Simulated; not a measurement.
# Angle-resolved view of the (001) face of In (6-atom slab), part 2 of 2

How far below the vacuum do the levels of the (001) face of In (6-atom slab) lie, and where along the normal do they sit? Spin–orbit coupling is left out of the bands unless a step names it.

DFT, PBEsol, plane-wave PAW, default files, scalar-relativistic.

So far, work function, upper face (eV): step 3 (relaxation) 3.95.

### 4. Layer-resolved bands, DOS and potential

This is the main run. States are solved along the surface zone's path and weighed by where they lie along the normal, since photoemission sees the top layers.

Contents of input.yaml:

```yaml
crystal:
  lattice:
    - [3.25094, 0.0, 0.0]
    - [0.0, 3.25094, 0.0]
    - [0.0, 0.0, 28.3685]
  atoms:
    - { symbol: In, position: [1.0, 1.0, 0.7070620502] }
    - { symbol: In, position: [0.5, 0.5, 0.6254994586] }
    - { symbol: In, position: [1.0, 1.0, 0.543599415] }
    - { symbol: In, position: [0.5, 0.5, 0.456400585] }
    - { symbol: In, position: [1.0, 1.0, 0.3745005414] }
    - { symbol: In, position: [0.5, 0.5, 0.2929379498] }
kpoints:
  mp_grid: { grid: [12, 12, 1] }
scf:
  occupations: { method: fermi_dirac, width: 0.05 }
  n_extra_bands: 10
hamiltonian:
  xc: pbesol
  pseudopotentials: { kind: paw }
output:
  forces: true
  write_potential: true
  volumetric_format: []
  efg: { contact_densities: true }
  dos:
    projected: true
    de: 0.05
    e_range: [-30, 12]
    method: { smearing: { sigma: 0.15, scheme: gaussian } }
  eigenstates:
    kpoints:
      - [0.5, 0.5, 0.0]
      - [0.475, 0.475, 0.0]
      - [0.45, 0.45, 0.0]
      - [0.425, 0.425, 0.0]
      - [0.4, 0.4, 0.0]
      - [0.375, 0.375, 0.0]
      # [... 40 more points ...]
      - [0.5, 0.42857143, 0.0]
      - [0.5, 0.46428571, 0.0]
    e_range: [-8.0, 4.0]
    unfold:
      supercell_matrix: [[1, 0, 0], [0, 1, 0], [0, 0, 1]]
      layers:
        axis: 3
        edges: [0.151936, 0.41545, 0.41555, 0.584449, 0.584549, 0.848064]
```

Command:

```sh
dft run input.yaml --threads 4 --pin off --max-ram 10240MiB --backend cpu --events-out ev --progress --plain --runs-dir out
```

Numbers of over 12 decimals in the logs are rounded to 6 here.

Log:

```text
[...]
In: output.efg is read without spin–orbit coupling, which moves field gradients at and beside such atoms by some per cent and up to a factor of two; PAW files take it under magnetization.noncollinear and magnetization.spin_orbit
[...]
Crystal: 6 atoms, lattice volume = 299.816 Å³
Basis set: ecut = 420 eV, 5927 PW (Γ), exchange–correlation on 48×48×384 points (8 copies of the dense FFT grid, shifted against one another)
Bands: 49, of which v1, the nominal top of the filled ones, is band 39 counted from 1 (38 counted from 0)
Symmetry: 16 space group operations
[...]
k-points: 28 of 144
[...]
SCF iter   1: F=—  HF=-33151.872010 eV  |F-HF|=—  |Δ(HF+E_count)|=         —  Δρ=2.37e-3  dr2=2.81e-2  ethr=1.77e-3  ⟨swp⟩=7.0  Hψ=5612  notcnv=0  defer=7
[...]
SCF iter   7: F=-33151.859461 eV  HF=-33151.859461 eV  |F-HF|=1.17e-9  |Δ(HF+E_count)|=   9.60e-8  Δρ=9.98e-7  dr2=4.16e-9  ethr=4.43e-11  ⟨swp⟩=8.8  Hψ=9165  notcnv=0
SCF 1 converged in 7 iterations: F = -33151.859461 eV  dr2 = 4.16e-9
[...]
SCF converged after 7 iterations
an eigenvalue changed by more than its tolerance at an iteration that met the thresholds in force, so the SCF went on 1 time: the last check found none over its tolerance
Free energy (F): -33151.859461 eV
[...]
Internal energy: -33151.839975 eV  (E = F + TS)
E sigma→0 (E₀):  -33151.849718 eV
Entropy (-TS):   -0.019486 eV (-3.248 meV/atom)
Fermi energy:    3.424182 eV
[...]
--- Forces (eV/Å), atoms counted from 1 ---
  atom   1  In     0.00000000     0.00000000     0.02141433
  atom   2  In     0.00000000     0.00000000    -0.05051263
  atom   3  In     0.00000000     0.00000000    -0.11413224
  atom   4  In     0.00000000     0.00000000     0.11413224
  atom   5  In     0.00000000     0.00000000     0.05051263
  atom   6  In     0.00000000     0.00000000    -0.02141433
  max |Σ_I F_I| component: 3.47e-18 eV/Å
--- PAW observables at the nuclei: V_zz in 10²¹ V/m², potentials from the cell's mean, atoms counted from 1 ---
  atom   1  In V_zz =    +5.425454   η = 0.0000   by run symmetry: allowed
            electrostatic potential = -7931.883683 V   contact ρ = 1131440.115215 e/Å³
  atom   2  In V_zz =    +1.170372   η = 0.0000   by run symmetry: allowed
            electrostatic potential = -7931.869344 V   contact ρ = 1131412.958753 e/Å³
  atom   3  In V_zz =    +1.898563   η = 0.0000   by run symmetry: allowed
            electrostatic potential = -7931.872195 V   contact ρ = 1131424.103808 e/Å³
  atom   4  In V_zz =    +1.898563   η = 0.0000   by run symmetry: allowed
            electrostatic potential = -7931.872195 V   contact ρ = 1131424.103808 e/Å³
  atom   5  In V_zz =    +1.170372   η = 0.0000   by run symmetry: allowed
            electrostatic potential = -7931.869344 V   contact ρ = 1131412.958753 e/Å³
  atom   6  In V_zz =    +5.425454   η = 0.0000   by run symmetry: allowed
            electrostatic potential = -7931.883683 V   contact ρ = 1131440.115215 e/Å³
--- Band table (eV; the first three rows and the last of 28) ---
  k-point 0: bands = [... 35 lower, -0.3353, 1.5312, 3.7160, 5.8483, 6.9978, 7.3241, 8.0112, 8.0112, ... 6 higher]
  k-point 1: bands = [... 35 lower, -0.2442, 1.6520, 3.7873, 5.8620, 6.8448, 7.0732, 7.2164, 7.5440, ... 6 higher]
  k-point 2: bands = [... 35 lower, 0.0214, 2.0062, 3.8530, 5.0000, 5.1335, 6.1061, 6.4778, 7.2247, ... 6 higher]
  k-point 27: bands = [... 35 lower, 1.8401, 1.8588, 1.8588, 2.2098, 2.2098, 2.9233, 2.9233, 4.0412, ... 6 higher]
```

Run time: 12 s. Hardware: 4 threads of Intel Xeon Platinum 8488C (Sapphire Rapids), shared host; peak memory 1 GiB.

This step gave:

* free energy: -33151.8595 eV
* energy at zero smearing: -33151.8497 eV
* smearing term TS: 0.01949 eV
* Fermi energy: 3.424 eV
* zero of energy: Fermi level
* share of occupied states in no projected shell: 0.0016 of the occupied states in the window
* DOS at the Fermi level: 2.469 states/eV/cell
* work function, upper face: 3.943 eV
* work function, lower face: 3.943 eV

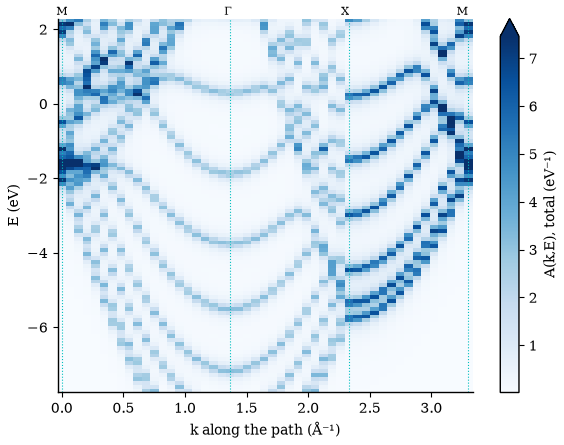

A(k,E), total over k along the path and E. Zero: Fermi level.

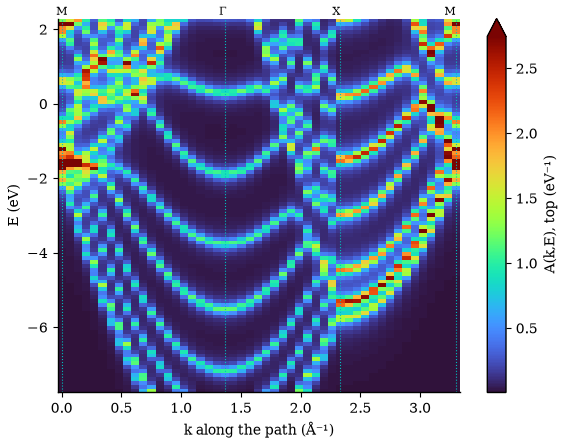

A(k,E), top over k along the path and E. Zero: Fermi level.

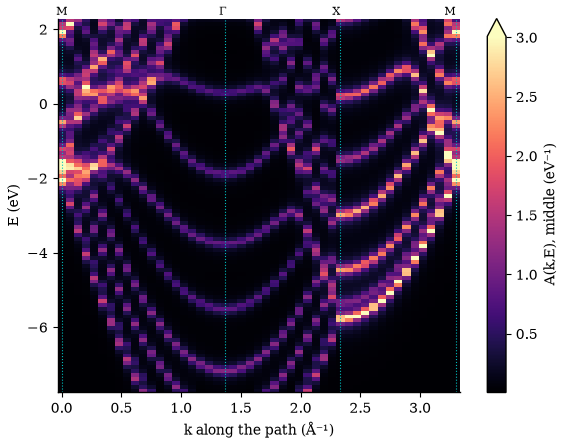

A(k,E), middle over k along the path and E. Zero: Fermi level.

Peaks of A(k,E) at the labelled points: for each region the eleven nearest the zero at most, each over 6 % of that point's highest, and the highest may be left out; weight and spread sum the levels within three half widths or 0.3 eV, so near peaks share levels. Peaks of the spectral function, the first 40 of 55 rows:

| point | weight on | E (eV) | A (1/eV) | weight near the peak | rms spread of levels (eV) |
| --- | --- | --- | --- | --- | --- |
| M | total | -2.08 | 7.536 | 2 | 0 |
| M | total | -1.58 | 14.86 | 6 | 0.087 |
| M | total | -1.22 | 7.733 | 2 | 0 |
| M | total | -0.5 | 6.734 | 2 | 0 |
| M | total | 0.62 | 6.544 | 2 | 0 |
| M | total | 1.9 | 7.459 | 4 | 0.115 |
| M | total | 2.12 | 7.414 | 4 | 0.115 |
| M | top | -2.08 | 1.959 | 0.497 | 0 |
| M | top | -1.58 | 5.516 | 2.055 | 0.08 |
| M | top | -1.22 | 2.996 | 0.792 | 0 |
| M | top | -0.5 | 2.116 | 0.624 | 0 |
| M | top | 0.62 | 2.069 | 0.632 | 0 |
| M | top | 1.9 | 2.099 | 1.344 | 0.112 |
| M | top | 2.12 | 2.914 | 1.344 | 0.112 |
| M | middle | -2.08 | 3.614 | 1.004 | 0 |
| M | middle | -1.76 | 4.115 | 1.888 | 0.094 |
| M | middle | -1.58 | 3.825 | 1.888 | 0.094 |
| M | middle | -1.22 | 1.741 | 0.417 | 0 |
| M | middle | -0.5 | 2.502 | 0.752 | 0 |
| M | middle | 0.62 | 2.403 | 0.736 | 0 |
| M | middle | 1.88 | 3.261 | 1.31 | 0.101 |
| M | middle | 2.1 | 1.633 | 1.31 | 0.101 |
| Γ | total | -7.18 | 3.2 | 1 | 0 |
| Γ | total | -5.52 | 3.178 | 1 | 0 |
| Γ | total | -3.76 | 3.209 | 1 | 0 |
| Γ | total | -1.9 | 3.191 | 1 | 0 |
| Γ | total | 0.3 | 3.184 | 1 | 0 |
| Γ | top | -7.18 | 1.025 | 0.32 | 0 |
| Γ | top | -5.52 | 1.166 | 0.367 | 0 |
| Γ | top | -3.76 | 1.137 | 0.354 | 0 |
| Γ | top | -1.9 | 1.144 | 0.359 | 0 |
| Γ | top | 0.3 | 1.185 | 0.372 | 0 |
| Γ | middle | -7.18 | 1.147 | 0.359 | 0 |
| Γ | middle | -5.52 | 0.845 | 0.266 | 0 |
| Γ | middle | -3.76 | 0.934 | 0.291 | 0 |
| Γ | middle | -1.9 | 0.899 | 0.282 | 0 |
| Γ | middle | 0.3 | 0.802 | 0.252 | 0 |
| X | total | -5.76 | 6.729 | 2 | 0 |
| X | total | -5.34 | 6.796 | 2 | 0 |
| X | total | -4.46 | 6.505 | 2 | 0 |

The DOS has structure finer than the step of the table below, so its rows give means over 2 eV, whole bins alone (the curve runs from -16.8 to 2.42 eV). Peaks (eV: height): total -14.5: 107; In 5p -1.0: 2.65, 0.8: 2.76, 1.7: 3.44, 2.3: 3.33; In 5s -5.4: 1.28, -4.5: 1.62, -3.7: 1.65, -3.0: 1.89; In 4d -14.5: 106.

The DOS by E, zero at the Fermi level; means over each step; values in states/eV/cell:

| E (eV) | total | In 5p | In 5s | In 4d |
| --- | --- | --- | --- | --- |
| -14 | 29.9 | 0.0854 | 0.0325 | 29.8 |
| -12 | 0 | 0 | 0 | 0 |
| -10 | 0.207 | 0.0633 | 0.143 | 2.3e-4 |
| -8 | 1.09 | 0.549 | 0.528 | 0.00650 |
| -6 | 1.75 | 0.905 | 0.820 | 0.0187 |
| -4 | 2.16 | 0.874 | 1.25 | 0.0232 |
| -2 | 2.39 | 1.49 | 0.850 | 0.0159 |
| 0 | 3.04 | 2.18 | 0.787 | 0.0176 |

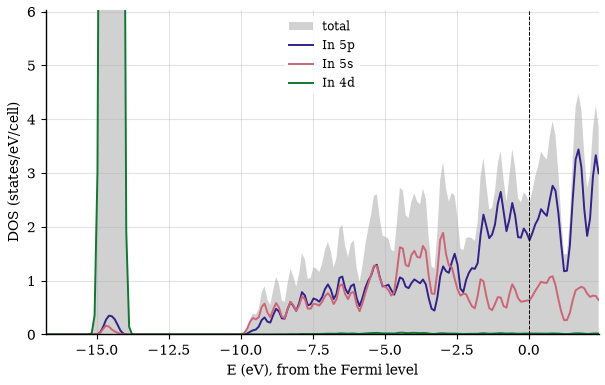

DOS against E. The peaks of deep states run off the scale.

Simulated valence spectra by photon energy, shown to 13 eV, since a deeper line would dwarf them at some energies; the 100 % can be that line's tail at the edge; this run's widths, added to any smearing of the DOS itself: Gaussian 0.6 eV, Lorentzian 0.05 eV. The intensity by binding energy, zero at the Fermi level; values in % of the maximum within 13 eV:

| binding energy (eV) | 21.2 eV | 40.8 eV | 1486.7 eV | 2150 eV | 5414.7 eV |
| --- | --- | --- | --- | --- | --- |
| 0 | 44.1 | 23.5 | 40.0 | 39.2 | 34.8 |
| 2 | 57.8 | 35.8 | 67.1 | 66.5 | 62.1 |
| 4 | 43.2 | 48.7 | 99.9 | 99.9 | 99.9 |
| 6 | 36.5 | 31.4 | 58.3 | 57.5 | 54.8 |
| 8 | 26.0 | 23.5 | 44.3 | 43.8 | 42.0 |
| 10 | 0.944 | 11.2 | 9.61 | 7.97 | 5.36 |
| 12 | - | 34.1 | 20.1 | 14.1 | 4.22 |

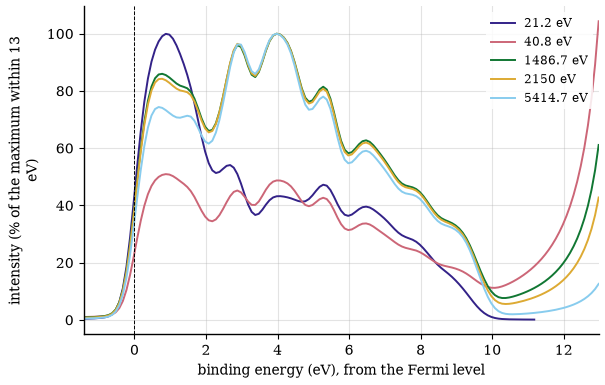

Intensity against binding energy.

Maxima picked by a test of local sharpness, so broad peaks and shoulders can be missing; peaks within 0.45 eV of a curve's cut are left out. Valence peaks, by row:

| photon energy (eV) | binding energy (eV) | height (% of the maximum within 13 eV) | main shell | its share (%) |
| --- | --- | --- | --- | --- |
| 21.2 | 6.45 | 39.59 | In 5p | 99.56 |
| 21.2 | 5.3 | 47.28 | In 5p | 99.5 |
| 21.2 | 4.05 | 43.24 | In 5p | 99.25 |
| 21.2 | 2.65 | 54.16 | In 5p | 99.52 |
| 21.2 | 0.9 | 100 | In 5p | 99.85 |
| 40.8 | 14.45 | 28792 | In 4d | 99.99 |
| 40.8 | 6.45 | 33.74 | In 5p | 35.94 |
| 40.8 | 5.3 | 42.68 | In 5s | 38.75 |
| 40.8 | 4 | 48.75 | In 5s | 47.04 |
| 40.8 | 2.85 | 45.22 | In 5s | 45.05 |
| 40.8 | 0.9 | 50.94 | In 5p | 63.11 |
| 1487 | 14.45 | 16883 | In 4d | 99.95 |
| 1487 | 6.45 | 62.76 | In 5s | 60.34 |
| 1487 | 5.3 | 81.47 | In 5s | 63.29 |
| 1487 | 4 | 100 | In 5s | 71.59 |
| 1487 | 2.9 | 96.15 | In 5s | 69.69 |
| 1487 | 0.75 | 86 | In 5p | 54.96 |
| 2150 | 14.45 | 11807 | In 4d | 99.93 |
| 2150 | 6.45 | 61.99 | In 5s | 63.65 |
| 2150 | 5.3 | 80.75 | In 5s | 66.52 |
| 2150 | 4 | 100 | In 5s | 74.57 |
| 2150 | 2.9 | 96.65 | In 5s | 72.27 |
| 2150 | 0.75 | 84.3 | In 5p | 54.23 |
| 5415 | 14.45 | 3458 | In 4d | 99.79 |
| 5415 | 6.45 | 59.12 | In 5s | 74.72 |
| 5415 | 5.3 | 78 | In 5s | 77.06 |
| 5415 | 3.95 | 100 | In 5s | 83.55 |
| 5415 | 2.9 | 96.56 | In 5s | 81.03 |
| 5415 | 1.5 | 71.35 | In 5s | 57.74 |
| 5415 | 0.7 | 74.39 | In 5s | 53.28 |

The planar mean, electrostatic potential oscillates, so the rows of the table below give means over windows of 2.36 Å about each position, cut where the curve ends. Its maxima inside the range that stand out by 2 % of the span (Å: eV): 9.5: -0.534, 11.8: -0.449, 14.2: 0.373, 16.5: -0.449, 18.9: -0.534. Its minima: 8.3: -10.3, 10.6: -10.3, 13.0: -10.3, 15.4: -10.3, 17.7: -10.3, 20.1: -10.3.

From the Fermi level. Table of planar mean, electrostatic potential by z; means over each step:

| z (Å) | planar mean, electrostatic potential (eV) |
| --- | --- |
| 1.18 | 3.94 |
| 3.54 | 3.94 |
| 5.90 | 3.60 |
| 8.26 | -5.20 |
| 10.62 | -5.54 |
| 12.98 | -5.42 |
| 15.34 | -5.40 |
| 17.70 | -5.54 |
| 20.06 | -5.25 |
| 22.42 | 3.56 |
| 24.78 | 3.94 |
| 27.14 | 3.94 |

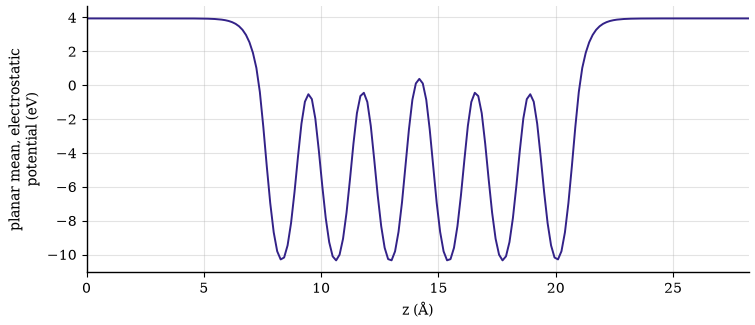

Planar mean, electrostatic potential against z.

Window up to 2.4 eV. Shell moments, by row:

| element | shell | occupied states an atom | centre of occupied part (eV) | rms width of occupied part (eV) | centre up to the window's top (eV) | rms width up to the window's top (eV) |
| --- | --- | --- | --- | --- | --- | --- |
| In | 5s | 1.322 | -4.492 | 2.565 | -3.402 | 3.233 |
| In | 5p | 1.671 | -3.664 | 2.932 | -1.805 | 3.384 |
| In | 4d | 9.984 | -14.45 | 0.5648 | -14.44 | 0.696 |

Table of broadened DOS, unweighted empty DOS by E, zero at the Fermi level; read off at these points:

| E (eV) | broadened DOS, unweighted empty DOS (states/eV/cell) |
| --- | --- |
| -0.93 | 4.8e-4 |
| -0.62 | 0.0210 |
| -0.33 | 0.281 |
| -0.03 | 1.30 |
| 0.28 | 2.63 |
| 0.68 | 3.34 |
| 0.97 | 2.97 |
| 1.27 | 2.57 |
| 1.57 | 3.19 |
| 1.88 | 3.55 |

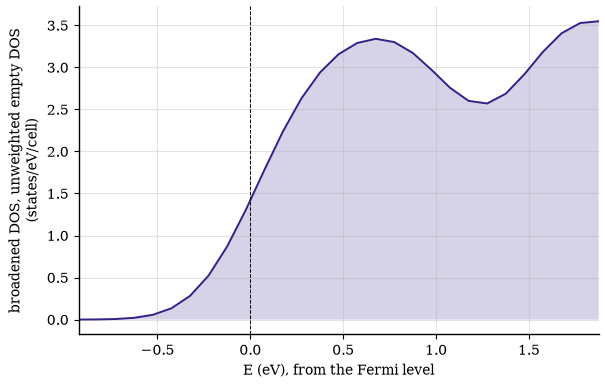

Broadened DOS, unweighted empty DOS, plotted against E.

Recipe: projected DOS times atomic cross section and asymmetry factor (linear light, 10° from the polarisation), occupied states only, Fermi edge at 300 K, a Lorentzian width of 0.05 eV growing by 0 eV per eV of binding energy, and a resolution of 0.6 eV. Each atom is damped by exp[−depth/(λ cos θ)], θ = 0° from the normal, λ from the universal curve. Curves are cut 10 eV under the photon energy, above any shell that the free atom's threshold puts out of reach, or at the lower edge of the window: 11.2 eV at 21.2 eV, 16.8 eV at 40.8 eV, 16.8 eV at 1486.7 eV, 16.8 eV at 2150 eV and 16.8 eV at 5414.7 eV. Matrix elements of the solid and inelastic losses aren't modelled, nor non-dipole terms, which matter above 3 keV.

How the area divides among the shells (%):

| shell | 21.2 eV | 40.8 eV | 1486.7 eV | 2150 eV | 5414.7 eV |
| --- | --- | --- | --- | --- | --- |
| In 5s | 0.4 | 0.5 | 2.6 | 3.9 | 13.0 |
| In 5p | 99.6 | 0.6 | 1.4 | 2.0 | 4.4 |
| In 4d | 0.0 | 98.9 | 95.9 | 94.2 | 82.6 |

Regions along c: top from 16.6 to 24.1 Å, middle from 11.8 to 16.6 Å.

States with weight above 0.08 nearest the zero at M of the zone, within the window kept, -8.0 to 2.2 eV (levels that the program groups as degenerate share a row):

| E (eV) | weight, total | weight, top | weight, middle |
| --- | --- | --- | --- |
| -2.08 | 2.00 | 0.50 | 1.00 |
| -1.76 | 2.00 | 0.51 | 0.98 |
| -1.58 | 2.00 | 0.84 | 0.31 |
| -1.56 | 2.00 | 0.70 | 0.59 |
| -1.21 | 2.00 | 0.79 | 0.42 |
| -0.50 | 2.00 | 0.62 | 0.75 |
| 0.62 | 2.00 | 0.63 | 0.74 |
| 1.89 | 2.00 | 0.51 | 0.97 |
| 2.12 | 2.00 | 0.83 | 0.34 |

States with weight above 0.08 nearest the zero at Γ of the zone, within the window kept, -8.0 to 2.2 eV (levels that the program groups as degenerate share a row):

| E (eV) | weight, total | weight, top | weight, middle |
| --- | --- | --- | --- |
| -7.18 | 1.00 | 0.32 | 0.36 |
| -5.51 | 1.00 | 0.37 | 0.27 |
| -3.76 | 1.00 | 0.35 | 0.29 |
| -1.89 | 1.00 | 0.36 | 0.28 |
| 0.29 | 1.00 | 0.37 | 0.25 |

States with weight above 0.08 nearest the zero at X of the zone, within the window kept, -8.0 to 2.2 eV (levels that the program groups as degenerate share a row):

| E (eV) | weight, total | weight, top | weight, middle |
| --- | --- | --- | --- |
| -5.77 | 2.00 | 0.49 | 1.01 |
| -5.34 | 2.00 | 0.85 | 0.30 |
| -4.45 | 2.00 | 0.63 | 0.73 |
| -2.98 | 2.00 | 0.61 | 0.78 |
| -1.49 | 2.00 | 0.77 | 0.45 |
| 0.21 | 2.00 | 0.67 | 0.65 |

The largest force component on a free atom is 0.051 eV/Å, a little over the usual target of 0.03 eV/Å. At the Fermi level the DOS is 2.47 states/eV a cell, and on the broadened curves In 5p holds 72 % of the total there.

### 5. Summary of results

| Property | Result |
| --- | --- |
| work function | 3.94 eV |

What this shows: The Fermi level of the (001) face of In (6-atom slab) lies 3.94 eV below the vacuum. No level with weight over 0.3 between −3.0 and 2.7 eV at the labelled points has over 36 % of its weight in the top region and under 6 % in the middle, the test used here for a surface state; levels near these limits can still be surface states of a thicker slab. At 21.2 eV the valence spectrum has its highest listed peaks within 10.8 eV at 0.9 eV (In 5p), 2.6 eV (In 5p), 4.0 eV (In 5p), 5.3 eV (In 5p) and 6.5 eV (In 5p). At 1486.7 eV the valence spectrum has its highest listed peaks within 13 eV at 0.8 eV (In 5p), 2.9 eV (In 5s), 4.0 eV (In 5s), 5.3 eV (In 5s) and 6.5 eV (In 5s), and the deeper In 4d line at 14.4 eV is higher still (without the spin–orbit splitting that a measurement shows). The shell named is the one with most of the intensity, cross sections included, not always the one with most states there. In the main run, from 1486.7 eV towards hard X-rays the In 5s share grows by 10 points, as its cross section falls more slowly with photon energy than those of the shells it gains on. Semilocal functionals put filled localised shells such as In 4d too near the top of the filled states. Small or evenly spaced maxima in the DOS and spectra can be ripples of the k-mesh or the slab's few quantum-well levels. Spin–orbit coupling is left out, which matters for the heavy atoms here. The slab's own atoms span 11.7 Å, so bulk bands appear as a few quantum-well levels, and states of the two faces can mix.

[Logs are printed without paths, hosts, clocks, repeated set-up lines and the standing remarks that a program may print on its own settings, such as how far it seeks lower states.]

[Hosts, paths, dates, database ids (printed as entryN), source tags and the programs' standing remarks are cut or masked in the printed files.]

[Maps of the electrostatic potential energy from the program leave out the sawtooth potential of an applied field or a dipole correction, so their vacuum need not be flat; work functions include it.]
